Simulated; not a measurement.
# Ga2O3 (C2/m): the host for defect calculations

Aim: the runs on the perfect crystal Ga2O3 (C2/m) that a defect calculation needs first.

Method: plane-wave PAW DFT, r2SCAN; relaxation of the host's cell and atoms; PAW set soft_1, in the first sound run; inputs show where later runs differ.

## Step 1: The structure

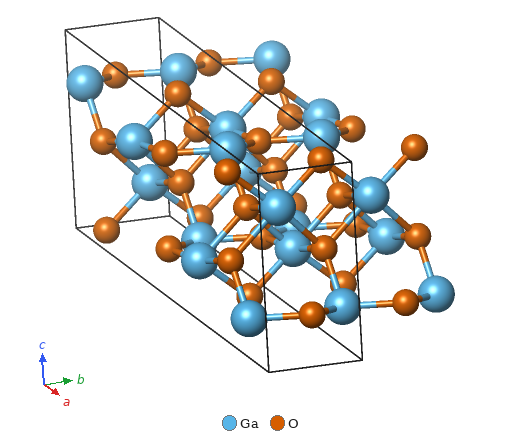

The starting structure, seen slightly off an axis (gallium blue, oxygen orange). 1×2×1 cells are drawn. This picture shows the conventional cell, with its axes. Some periodic images of atoms are drawn too.

## Step 2: Host cell relaxation

Lattice and positions are set free, within the symmetry that the program keeps.

The input, cell/input.yaml:

```yaml
crystal:
  lattice:
    - [6.1402367, -1.5237837, 0.0]
    - [6.1402367, 1.5237837, 0.0]
    - [-1.3841309, 0.0, 5.6503489]
  atoms:
    - { symbol: Ga, position: [0.3411617, 0.3411617, 0.68526966] }
    - { symbol: Ga, position: [0.6588383, 0.6588383, 0.31473034] }
    - { symbol: Ga, position: [0.9095256, 0.9095256, 0.205214] }
    - { symbol: Ga, position: [0.0904744, 0.0904744, 0.794786] }
    - { symbol: O, position: [0.50353087, 0.50353087, 0.74333591] }
    - { symbol: O, position: [0.49646913, 0.49646913, 0.25666409] }
    - { symbol: O, position: [0.82662894, 0.82662894, 0.43676984] }
    - { symbol: O, position: [0.17337106, 0.17337106, 0.56323016] }
    - { symbol: O, position: [0.16450498, 0.16450498, 0.10915408] }
    - { symbol: O, position: [0.83549502, 0.83549502, 0.89084592] }
basis:
  ecutwfc: 500
  xc_grid: 2
hamiltonian:
  xc: r2scan
  pseudopotentials: { kind: paw, paw: { folder: soft_1 } }
kpoints:
  mp_grid: { grid: [9, 9, 5] }
scf:
  occupations: { method: fixed }
  max_iter: 100
relax:
  f_tol: 0.005
  max_steps: 60
  cell: {}
output:
  forces: true
  stress: true
checkpoint:
  write: "../cell.run"
  compress: false
  write_wavefunctions: false
  write_every: 100000
```

The run is started by

```bash
$ dft run input.yaml --threads 32 --pin off --max-ram 84787MiB --backend cuda --events-out ev --progress --plain --runs-dir out --max-vram 78GiB
```

Numbers of over 12 decimals in the logs are rounded to 6 here.

Log:

```text
[... repeated set-up lines and file paths are left out, and long positions are rounded to six places ...]
basis.fft_grid_basis auto: the FFT boxes are laid along the combinations [[1, -1, 0], [0, 1, 0], [0, 0, 1]] of the cell's own vectors, 3.048, 6.326 and 5.817 Å long. The dense box has 24×48×45 points. [...]
Engine: dft, aarch64-unknown-linux-gnu
Pseudopotentials: kind: paw
Pseudopotential: Ga, paw, valence charge 13, recommended cutoff 500 eV (meta_gga), soft_1/Ga.paw
Pseudopotential: O, paw, valence charge 6, recommended cutoff 500 eV (meta_gga), soft_1/O.paw
Functional definition: r2SCAN
  parameter k0 = 0.174
  parameter k1 = 0.065
  parameter a1 = 4.9479
  exchange = r2scan_x(k0 = k0, k1 = k1, a1 = a1)
  correlation = r2scan_c
[...]
Crystal: 10 atoms, lattice volume = 105.734 Å³
Basis set: ecut = 500 eV, 2681 PW (Γ), FFT grids on a1−a2, a2, a3, exchange–correlation on 48×96×90 points (8 copies of the dense FFT grid, shifted against one another)
Bands: 54, of which v1, the nominal top of the filled ones, is band 44 counted from 1 (43 counted from 0)
Symmetry: 4 space group operations
Space group: C2/m (ITA 12), of the structure as read, at distance tolerance 4.7e-5 Å
k-points: 115 of 405
Non-local potential: Ga, projectors of the file, l = 0: 2, l = 1: 2, l = 2: 3, l = 3: 1
Non-local potential: O, projectors of the file, l = 0: 2, l = 1: 2, l = 2: 1
PAW form: soft (Blöchl's): semilocal exchange-correlation on the pseudo side does not see the compensation charge
PAW frozen core: Ga, regenerated for the run's functional (the file was generated under x = pbe(κ = 0.804, μ = 0.219515), c = pbe(β = 0.066725))
PAW frozen core: O, regenerated for the run's functional (the file was generated under x = pbe(κ = 0.804, μ = 0.219515), c = pbe(β = 0.066725))
PAW one-centre angular grid: Ga, 590 points (default); XC on 160 Gauss nodes
PAW one-centre angular grid: O, 302 points (default); XC on 160 Gauss nodes
Initial density: superposition of atomic densities (chi_scale 0.1, normalization cell, long waves kept (reshape's long-wave potential 0.03 eV rms))
Initial wavefunctions: pseudopotential atomic-orbital guess
[...]
Functional: x = r2scan, c = r2scan; τ floored in thin density (d = 2e-4 eV/Å³)
SCF iter   1: F=—  HF=-18579.944688 eV  |Δ(HF+E_count)|=         —  Δρ=1.31e-1  dr2=8.64e0  dr2_τ=6.37e-1  Hψ=18514
preconditioner: auto → Resta (q_TF=auto, 2.646 Å⁻¹)  ε∞=3.9  [insulator: Δε(μ)=3.235 eV  Ē_g=19.889 eV  n_scr=34 (ndim 8)  ℏωp=33.9 eV  f_vac=0.000  ε∞_Penn≈3.9]
SCF iter   2: F=—  HF=-18578.215269 eV  |Δ(HF+E_count)|=    1.73e0  Δρ=6.07e-2  dr2=1.80e0  dr2_τ=6.66e-2  Hψ=12695
SCF iter   3: F=—  HF=-18577.912891 eV  |Δ(HF+E_count)|=   3.02e-1  Δρ=1.64e-2  dr2=1.97e-1  dr2_τ=8.82e-3  Hψ=9900
automatic band count: iteration 3 solves 52 bands in place of 54: the levels show a gap, and the empty bands left out lie too high to hold charge; the band table lists the bands solved (type scf.n_extra_bands for more)
[...]
SCF 1 converged in 10 iterations: F = -18577.866842 eV  dr2 = 3.02e-8
  greatest PAW one-centre occupation: 0.996 electrons in one spin orbital (limit 2), on the Ga atom at site 0 (counted from 0), in its partial waves of l = 2
relax step   1: F+E_penalty+E_count = -18577.86684250 eV  Δ(F+E_penalty+E_count) = +0.000e0 eV  max|allowed force component| = 7.423e-2 eV/Å  Δτ_max = 0.0000 Å  P = -1.543 GPa  Ω = 105.734 Å³  (10 SCF iters, dr2 threshold 1.00e-7 eV, accepted)
[... the SCF cycles and remarks between the steps are left out from here to the last step ...]
relax step   2: F+E_penalty+E_count = -18577.87069020 eV  Δ(F+E_penalty+E_count) = -3.848e-3 eV  max|allowed force component| = 3.940e-2 eV/Å  Δτ_max = 0.0030 Å  P = -0.660 GPa  Ω = 105.302 Å³  energy of the carried Pulay correction = +4.176e-4 eV  (5 SCF iters, dr2 threshold 1.00e-6 eV, accepted)
relax step   3: F+E_penalty+E_count = -18577.87178668 eV  Δ(F+E_penalty+E_count) = -1.096e-3 eV  max|allowed force component| = 6.455e-3 eV/Å  Δτ_max = 0.0026 Å  P = +0.030 GPa  Ω = 104.987 Å³  energy of the carried Pulay correction = +7.230e-4 eV  (5 SCF iters, dr2 threshold 1.00e-6 eV, accepted)
relax step   4: F+E_penalty+E_count = -18577.87175309 eV  Δ(F+E_penalty+E_count) = +3.359e-5 eV  max|allowed force component| = 1.156e-2 eV/Å  Δτ_max = 0.0017 Å  P = -0.012 GPa  Ω = 105.027 Å³  energy of the carried Pulay correction = +6.842e-4 eV  (7 SCF iters, dr2 threshold 1.01e-8 eV, accepted)
relax step   5: F+E_penalty+E_count = -18577.87177845 eV  Δ(F+E_penalty+E_count) = -2.536e-5 eV  max|allowed force component| = 2.063e-3 eV/Å  Δτ_max = 0.0009 Å  P = +0.002 GPa  Ω = 105.015 Å³  energy of the carried Pulay correction = +6.963e-4 eV  (6 SCF iters, dr2 threshold 8.35e-9 eV, accepted)
[...]
iter 1 solved again at ethr=2.17e-8 eV; its pass at ethr=3.10e-3 eV (dr2=1.91e-5 eV) is discarded
SCF iter   1: F=—  HF=-18577.870729 eV  |Δ(HF+E_count)|=         —  Δρ=2.61e-5  dr2=1.12e-7  dr2_τ=2.20e-7  Hψ=36164
[...]
SCF iter   2: F=—  HF=-18577.871086 eV  |Δ(HF+E_count)|=   3.57e-4  Δρ=1.50e-5  dr2=5.01e-8  dr2_τ=1.77e-8  Hψ=9818
SCF iter   3: F=—  HF=-18577.871086 eV  |Δ(HF+E_count)|=   3.47e-8  Δρ=2.06e-6  dr2=2.04e-9  dr2_τ=5.63e-10  Hψ=10567
SCF iter   4: F=—  HF=-18577.871086 eV  |Δ(HF+E_count)|=   3.51e-9  Δρ=4.50e-7  dr2=1.75e-10  dr2_τ=1.84e-11  Hψ=10772
SCF iter   5: F=-18577.871086 eV  HF=-18577.871086 eV  |Δ(HF+E_count)|=  1.35e-10  Δρ=1.72e-7  dr2=1.98e-11  dr2_τ=5.91e-13  Hψ=29973
SCF 6 converged in 5 iterations: F = -18577.871086 eV  dr2 = 1.98e-11
[...]
relax step   6: F+E_penalty+E_count = -18577.87108612 eV  Δ(F+E_penalty+E_count) = +6.923e-4 eV  max|allowed force component| = 2.061e-3 eV/Å  Δτ_max = 0.0000 Å  P = +0.004 GPa  Ω = 105.015 Å³  stress off target by 1.99e-2 GPa  SCF on the basis re-selected at this cell (its energy is not comparable with the rows above)  (5 SCF iters)
basis re-selected at this cell: Δ(F+E_penalty+E_count) = +6.923e-4 eV, ΔP = +0.001 GPa vs the last step (what re-selecting the basis moved, of the pressure what is left beyond the Pulay correction that the steps carried, after the strain that the cell walked [...]
SCF converged after 5 iterations
Free energy (F): -18577.871086 eV
Harris-Foulkes:  -18577.871086 eV  (|F-HF|=1.46e-11)
Internal energy: -18577.871086 eV  (E = F + TS)
E sigma→0 (E₀):  -18577.871086 eV
Fermi energy:    7.652325 eV
--- Per-component energies (eV) ---
  E_band       = -160.930434
  E_kinetic    = 1467.823790
  E_local      = -7012.757537  (includes V_loc(G=0)·N_el)
  E_nonlocal   = -26.175438
  E_hartree    = 4113.741541
  E_xc         = -651.099043
  E_vxc        = -836.423813  (∫ρ·V_xc dr)
  E_paw        = -9056.832971  (= ΣΔE_a)
  E_vpaw       = -2030.964216  (= ΣTr[D̂ρ^β])
  E_aug_tail   = 0.001753  (compensation charges beyond the density's cutoff)
  E_vtau       = 50.081846  (kinetic-family band-sum trace: ∫τ·v_τ [+ j·A + Jᵃ·Aᵃ] dr)
  E_ewald      = -7409.769273
  E_core_change = -2.803908  (= ΣΔE_core)
  E_smearing   = -0.000000  (= −TS)
  E_closure    = 0.000000  (closes the sum)
  Σ components = -18577.871086   (vs F -18577.871086, Δ=0.00e0)
--- Forces (eV/Å), atoms counted from 1 ---
  atom   1  Ga    -0.00077921     0.00000000     0.00042962
  atom   2  Ga     0.00077921    -0.00000000    -0.00042962
  atom   3  Ga     0.00150506    -0.00000000    -0.00027862
  atom   4  Ga    -0.00150506     0.00000000     0.00027862
  atom   5  O      0.00206138    -0.00000000    -0.00083245
  atom   6  O     -0.00206138     0.00000000     0.00083245
  [... 4 more lines of this table ...]
  max |Σ_I F_I| component: 2.17e-19 eV/Å
--- Stress (GPa, compression-positive) ---
        0.019844       0.000000      -0.001715
        0.000000       0.000265      -0.000000
       -0.001694      -0.000000      -0.008466
  P = ⅓ Tr σ = 0.0039 GPa (0.039 kbar)
--- Band table (eV; the first three rows and the last of 115) ---
  k-point 0: bands = ["-12.1609", "-11.0221", "-11.0036", "-10.8801", "-10.4310", "-10.4110", "-5.5587", "-5.5033", "-5.4983", "-5.4398", [... rest cut ...]
  k-point 1: bands = ["-12.0921", "-11.1592", "-11.0052", "-10.8211", "-10.4806", "-10.3730", "-5.5467", "-5.5054", "-5.4995", "-5.4378", [... rest cut ...]
--- Relaxed structure (5 steps of the walk, 5 accepted, 1 SCFs on fresh bases) ---
  F+E_penalty+E_count = -18577.87108612 eV   max|allowed force component| = 2.061e-3 eV/Å   (the final SCF, on the basis selected at the relaxed cell)
  cell:  # Å, volume = 105.0150 Å³
    - [6.126595, -1.519480, -0.00261505]
    - [6.126595, 1.519480, -0.00261505]
    - [-1.383462, 3.0349216602467774e-18, 5.640952]
  atoms:
    - { symbol: Ga, position: [0.341291, 0.341291, 0.685546] }
    - { symbol: Ga, position: [0.658709, 0.658709, 0.314454] }
    - { symbol: Ga, position: [0.909476, 0.909476, 0.205193] }
    - { symbol: Ga, position: [0.090524, 0.090524, 0.794807] }
    - { symbol: O, position: [0.503746, 0.503746, 0.743804] }
    - { symbol: O, position: [0.496254, 0.496254, 0.256196] }
  [... 4 more lines of this table ...]
```

The job ended after 9.3 s (1 × NVIDIA GB200 with 32 threads of Arm Neoverse V2, shared host; peak memory 1.1 GiB).

Step by step:

```tsv
step	energy less that of the first step (eV)	largest force component (eV/Å)	pressure (GPa)	volume (Å³)
1	0.0000	0.0742	-1.54	105.73
2	-0.0038	0.0394	-0.66	105.30
3	-0.0049	0.0065	0.03	104.99
4	-0.0049	0.0116	-0.01	105.03
5	-0.0049	0.0021	0.00	105.01
6*	-0.0042	0.0021	0.00	105.01
```

Relaxation steps marked * repeat the geometry before them on a plane-wave basis chosen anew for their cell, so energy and pressure can jump there.

Forces are held to the 4 operations that the run works with; a distortion that breaks them can't arise in this run.

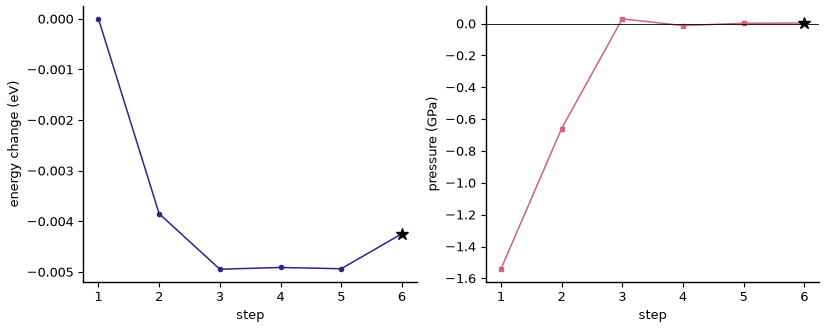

Energy and pressure along the relaxation. Stars mark steps on a basis chosen anew.

```tsv
cell as run	before	after	change
a (Å)	6.326	6.312	-0.2 %
b (Å)	6.326	6.312	-0.2 %
c (Å)	5.817	5.808	-0.2 %
α (°)	103.35	103.39	+0.0 %
β (°)	103.35	103.39	+0.0 %
γ (°)	27.87	27.86	-0.1 %
volume (Å³/atom)	10.57	10.50	-0.7 %
```

Numbers from this step:

```yaml
pressure: 0.003881 GPa
```

The relaxation ends with a largest force component of 0.0021 eV/Å and a pressure of 0.00 GPa.

## Step 3: Dielectric tensors of the host

The response to a uniform electric field gives the electronic dielectric tensor.

This step: plane-wave PAW DFPT, PBEsol; dielectric tensors, Born charges and zone-centre modes of the host; PAW set soft_1.

The input, eps/input.yaml:

```yaml
crystal:
  lattice:
    - [6.1265954155, -1.5194804787, -0.0026150466]
    - [6.1265954155, 1.5194804787, -0.0026150466]
    - [-1.3834622942, 0.0, 5.6409524212]
  atoms:
    - { symbol: Ga, position: [0.3412914738, 0.3412914738, 0.6855455686] }
    - { symbol: Ga, position: [0.6587085262, 0.6587085262, 0.3144544314] }
    - { symbol: Ga, position: [0.9094760976, 0.9094760976, 0.2051927019] }
    - { symbol: Ga, position: [0.0905239024, 0.0905239024, 0.7948072981] }
    - { symbol: O, position: [0.5037459962, 0.5037459962, 0.7438036944] }
    - { symbol: O, position: [0.4962540038, 0.4962540038, 0.2561963056] }
    - { symbol: O, position: [0.8266685284, 0.8266685284, 0.4364762482] }
    - { symbol: O, position: [0.1733314716, 0.1733314716, 0.5635237518] }
    - { symbol: O, position: [0.1641900411, 0.1641900411, 0.1091184621] }
    - { symbol: O, position: [0.8358099589, 0.8358099589, 0.8908815379] }
basis:
  ecutwfc: 420
hamiltonian:
  xc: pbesol
  pseudopotentials: { kind: paw, paw: { folder: soft_1 }, xc_functional: pbe }
kpoints:
  mp_grid: { grid: [8, 8, 4] }
scf:
  occupations: { method: fixed }
  max_iter: 100
phonons:
  method: dfpt
  dielectric: true
  rigid_motions: translations
```

Log:

```text
[...]
Crystal: 10 atoms, lattice volume = 105.015 Å³
Basis set: ecut = 420 eV, 2041 PW (Γ), exchange–correlation on 90×90×80 points (8 copies of the dense FFT grid, shifted against one another)
Bands: 54, of which v1, the nominal top of the filled ones, is band 44 counted from 1 (43 counted from 0)
Symmetry: 4 space group operations
k-points: 132 of 256 (irreducible under 1 space group operation, time reversal used)
[...]
SCF iter   1: F=—  HF=-18344.102295 eV  |Δ(HF+E_count)|=         —  Δρ=1.17e-1  dr2=6.51e0  Hψ=20836
[...]
SCF iter   2: F=—  HF=-18342.454121 eV  |Δ(HF+E_count)|=    1.65e0  Δρ=5.26e-2  dr2=1.37e0  Hψ=13822
[...]
SCF iter  13: F=-18341.862711 eV  HF=-18341.862711 eV  |Δ(HF+E_count)|=  3.64e-12  Δρ=1.65e-7  dr2=2.70e-11  Hψ=44763
SCF 1 converged in 13 iterations: F = -18341.862711 eV  dr2 = 2.70e-11
[...]
the response reads at least the filled bands of the reference SCF and the lowest empty band at each k-point, and that SCF's band table does not vouch for those bands. The notice of the band table in this run's record says why
[...]
NSCF: frozen V_eff on 1 k-points
[...]
NSCF: frozen V_eff on 78 k-points, pencils in batches of 32, up to order 216
[...]
DFPT response loops at q = (0, 0, 0) (fractional): preconditioner auto → Resta (q_TF=auto, 2.649 Å⁻¹)  ε∞=5.1 (no band partly filled); β = 1.00, the filter's whole step (`scf.mixing.beta` (0.50) is not read by the response loops at its default; [...]
[...]
DFPT response loops at Γ: preconditioner auto → Resta (q_TF=auto, 2.649 Å⁻¹)  ε∞=5.1 (no band partly filled); β = 1.00, the filter's whole step (`scf.mixing.beta` (0.50) is not read by the response loops at its default; [...]
── the response to a field inside a basis, on 10×10×6 k-points: an SCF that follows is theirs, and a resumed run solves both again ──
[...]
Bands: 45, of which v1, the nominal top of the filled ones, is band 44 counted from 1 (43 counted from 0)
k-points: 165 of 600
[...]
Eigensolver: Dense (165 Hₖ)
SCF iter   1: F=—  HF=-18341.685953 eV  |Δ(HF+E_count)|=         —  Δρ=8.27e-4  dr2=1.68e-4
[...]
SCF 1 converged in 6 iterations: F = -18341.686074 eV  dr2 = 7.12e-9
[...]
SCF converged after 13 iterations
[...]
-1.44613   -0.00000   -0.05802
        -0.00000   -2.10203    0.00000
        -0.03288    0.00000   -2.51398
    site 9:
        -1.44613   -0.00000   -0.05802
        -0.00000   -2.10203    0.00000
        -0.03288    0.00000   -2.51398
  Z* charge neutrality: 1.932e-2 e pre-enforcement
  solved inside a basis spanned on kpoints, on 10×10×6 k-points, its susceptibility summed on 12×12×6: ε∞ is read to err by 2.0e-2, Z* by 2.2e-2 e (field_mesh: kpoints solves on kpoints); Z* is corrected for what the basis lacks
  optical modes at Γ without the LO–TO term, one row a degenerate level:
      ω (cm⁻¹)  modes    IR ((D/Å)²/amu)
        105.58      1             0.0000
        107.58      1             0.0000
        141.49      1             0.0000
        147.01      1             0.1106
        160.98      1             0.0000
        186.63      1            11.2263
        187.49      1             0.0000
        245.48      1             8.2877
        269.87      1             0.4949
        293.38      1            14.4611
        310.92      1             0.0000
        337.91      1             0.0000
        342.47      1             0.0000
        346.08      1             4.9207
        383.18      1             0.0000
        419.13      1            29.2712
        443.03      1            24.1871
        453.00      1             0.0000
        466.85      1             0.0000
        558.42      1            32.2771
        610.54      1             0.0000
        638.77      1             0.0000
        641.59      1             0.0000
        648.84      1            13.1842
        669.25      1             8.5971
        722.11      1             5.0084
        741.74      1             0.0000
  optical modes at Γ + LO–TO along q̂ = [1.0000, 0.0000, 0.0000]:
      ω (cm⁻¹)  modes    IR ((D/Å)²/amu)
        105.58      1             0.0000
        107.58      1             0.0000
        141.49      1             0.0000
        147.01      1             0.1106
        160.98      1             0.0000
        187.49      1             0.0000
        189.51      1            10.7541
[...]
optical modes at Γ + LO–TO along q̂ = [0.0000, 1.0000, 0.0000]:
      ω (cm⁻¹)  modes    IR ((D/Å)²/amu)
[...]
optical modes at Γ + LO–TO along q̂ = [0.0000, 0.0000, 1.0000]:
      ω (cm⁻¹)  modes    IR ((D/Å)²/amu)
[...]
443.03      1            24.1871
        453.00      1             0.0000
        465.59      1            23.3031
        466.85      1             0.0000
        610.54      1             0.0000
        638.72      1            21.7370
        638.77      1             0.0000
        641.59      1             0.0000
        648.84      1            13.1842
        684.61      1             6.9890
        741.74      1             0.0000
        768.96      1            29.9600
```

It took 30 s on 1 × NVIDIA GB200 with 32 threads; peak memory 5.5 GiB; 4.9 min of CPU time.

Electronic dielectric tensor:

```
4.07 0.00 0.00
0.00 4.18 0.00
0.00 0.00 4.18
```

Static dielectric tensor:

```
11.02  0.00 -0.83
 0.00 10.83  0.00
-0.83  0.00 13.62
```

The principal values of the electronic dielectric tensor are 4.07, 4.18 and 4.18. The principal values of the static dielectric tensor are 10.77, 10.83 and 13.87.

[end of part 1 of 2]

[Logs are printed without paths, hosts, clocks, repeated set-up lines and the standing remarks that a program may print on its own settings, such as how far it seeks lower states.]

[Hosts, paths, dates, database ids (printed as entryN), source tags and the programs' standing remarks are cut or masked in the printed files.]

[Runs of the host that timed out are not shown.]

[For some hosts the program warned that the k-mesh of the response run may be too coarse for force constants and the static dielectric constant; such warnings are not always shown.]

[The program warned that the k-mesh of a response run behind this text may be too coarse: force constants, and the static dielectric constant and all else formed from them, are not shown converged.]
